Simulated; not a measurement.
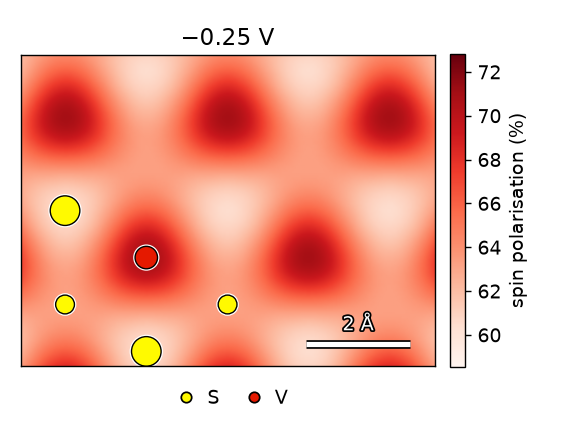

Spin polarisation (up minus down, over the sum) of the tunnelling density 3.6 Å above monolayer VS2.

Images follow the Tersoff–Hamann model: the current is the local density of the sample's states between the Fermi level and the bias, at the tip's centre. Bias windows are sharp sums over the levels of the k mesh.

Theory: DFT PBE+D3(BJ), scalar-relativistic, plane waves, PAW. Cutoff 420 eV, 30 × 30 k-points, Gaussian smearing 0.05 eV, dipole correction. Collinear spin; the stability of this spin state wasn't checked. No Hubbard term, so a correlated insulator may come out metallic. The run warns that the functional's potential is rough in the thin density of the vacuum, where the tip is; weak contrasts and barriers may feel it.

```cif
data_structure
_symmetry_space_group_name_H-M 'P 1'
_symmetry_Int_Tables_number 1
_cell_length_a 3.1416
_cell_length_b 3.1416
_cell_length_c 19.9529
_cell_angle_alpha 90.000
_cell_angle_beta 90.000
_cell_angle_gamma 120.000
_cell_volume 170.54
loop_
_atom_site_label
_atom_site_type_symbol
_atom_site_fract_x
_atom_site_fract_y
_atom_site_fract_z
_atom_site_occupancy
S1 S 0.00000 0.00000 0.42600 1
V1 V 0.66667 0.33333 0.50000 1
S2 S 0.33333 0.66667 0.57400 1
```

Q: What would a spin-polarised tip see, and which atoms carry the moments?

A: At −0.25 V the plane average is +64 %, from +61 % over the top S atoms to +71 % over the V atoms 1.5 Å below the top plane. Plane averages at the other biases: +20 % at −2.00 V, +62 % at −1.00 V, +62 % at −0.50 V, −74 % at +0.25 V, −81 % at +0.50 V, +8 % at +1.00 V and −13 % at +1.50 V. The cell's net moment is 0.4 μB; by Löwdin projection the uppermost moment is +0.5 μB on one V atom (1.5 Å below the top).

Time and hardware: 3 timed runs behind this (inputs of 3 atoms) needed 19 s to 2.4 min of wall time each, on one thread of Arm Neoverse V1. Of these: PBE+D3(BJ) relaxation, 19 s. Launch command: `dft run input.yaml --threads 1 --pin off --max-ram 2211MiB --backend cpu --events-out ev --progress --plain --runs-dir out`. The hosts were shared with other jobs. The program was a development build.
